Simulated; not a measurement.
## Single-point calculation, with input and output: C2H5OSi (charge +1)

- system: C2H5OSi, charge +1, SMILES COC=[SiH+]
- method: RKS wB97M-V/def2-TZVPP

The geometry is a minimum found at another level. The geometry comes from this level: PBE0-D4/def2-TZVP.

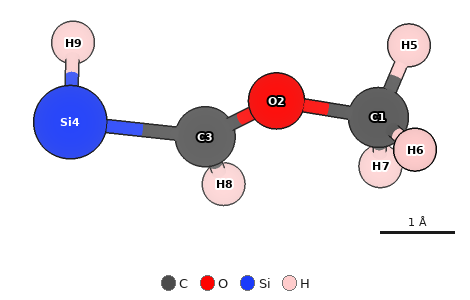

**Figure 1.** The input geometry (ball-and-stick view, seen at a tilt; atoms are numbered from 1 in the order of the input). Bond lengths as drawn: C–H 1.09 to 1.10 Å, C–O 1.26 to 1.46 Å, C–Si 1.90 Å and H–Si 1.52 Å.

**Input file**
```yaml
crystal:
  periodic: [false, false, false]
  atoms:
    - {symbol: C, position_ang: [-0.571104, 1.361539, 0.138690]}
    - {symbol: O, position_ang: [0.349439, 0.279831, 0.467583]}
    - {symbol: C, position_ang: [0.487890, -0.728400, -0.271604]}
    - {symbol: Si, position_ang: [1.699237, -2.160306, 0.051045]}
    - {symbol: H, position_ang: [-1.299310, 1.397783, 0.946113]}
    - {symbol: H, position_ang: [0.026689, 2.270093, 0.119945]}
    - {symbol: H, position_ang: [-1.040979, 1.161360, -0.824104]}
    - {symbol: H, position_ang: [-0.096308, -0.736377, -1.209272]}
    - {symbol: H, position_ang: [0.444446, -2.845523, 0.581605]}
basis:
  gaussian: {orbitals: def2-TZVPP}
total_charge: 1
hamiltonian: {xc: {name: wB97M-V}}
```

Run as:
```bash
dft run in.yaml --threads 2 --pin off --events-out ev --progress --plain --max-ram 4352MiB
```

**Log**
```
Functional definition: wB97M-V
  name "wB97M-V"
  cite "Mardirossian & Head-Gordon, J. Chem. Phys. 144, 214110 (2016) doi:10.1063/1.4952647"
  cite "Becke, J. Chem. Phys. 107, 8554 (1997) doi:10.1063/1.475007"
  cite "Vydrov & Van Voorhis, J. Chem. Phys. 133, 244103 (2010) doi:10.1063/1.3521275"
  # Of w^i u^j: cxij and so on, Table III.
  parameter omega = 0.3/bohr
  parameter cx = 0.15
  parameter cx01 = 1.007
  parameter cx10 = 0.259
  parameter css00 = 0.443
  parameter css04 = -1.437
  parameter css10 = -4.535
  parameter css20 = -3.390
  parameter css43 = 4.278
  parameter cos00 = 1.000
  parameter cos10 = 1.358
  parameter cos20 = 2.924
  parameter cos21 = -8.812
  parameter cos60 = -1.390
  parameter cos61 = 9.142
  parameter b = 6.0
  parameter c = 0.01
  gx(w, u) = 1 - cx + cx01*u + cx10*w
  gss(w, u) = css00 + css04*u^4 + css10*w + css20*w^2 + css43*w^4*u^3
  gos(w, u) = cos00 + cos10*w + (cos20 + cos21*u)*w^2 + (cos60 + cos61*u)*w^6
  exchange = spin_sum(e_x_unif_sr(omega)*gx(b97_w, b97_u_x)) + cx*exact_x_sr(omega) + exact_x_lr(omega)
  correlation = spin_sum(e_c_pw_mod_same_spin*gss(b97_w, b97_u_same))
      + integral(e_c_pw_mod_opposite_spin*gos(b97_w_opposite, b97_u_opposite)) + vv10(b, c)
1097 factors; their error is unknown
262 factors; integrals over basis functions are off by at most 1.5e-5 eV
mean field evaluation 1: about -12051.1229 eV, gradient 8.4e1 eV
mean field evaluation 2: about -11958.1228 eV, gradient 1.8e2 eV
mean field evaluation 4: about -12068.8036 eV, gradient 1.4e1 eV
mean field evaluation 8: about -12069.4396 eV, gradient 2.1e-1 eV
mean field evaluation 16: about -12069.4406 eV, gradient 1.6e-3 eV
mean field -12069.44058190 eV, -443.5437604243 hartree, gradient 5.9e-5 eV, S^2 0.000000; 0 other end points of the search recorded, 0 dependent functions left out
reference -12069.44063023 eV, -443.5437622002 hartree; 19, 19 occupied and 186, 186 virtual orbitals, 1097 factors
Total energy: -12069.44063023 eV, -443.5437622002 hartree
```

**Results in brief**

| quantity | value |
| --- | --- |
| outcome | converged |
| total energy | −12069.4406 eV |
| SCF solution under orbital rotations | stable |
| hardware | 2 threads of Arm Neoverse V2, 23 GiB of memory available, shared host |
| wall time | 11 s (CPU time 20 s) |
| peak memory | 0.42 GiB |
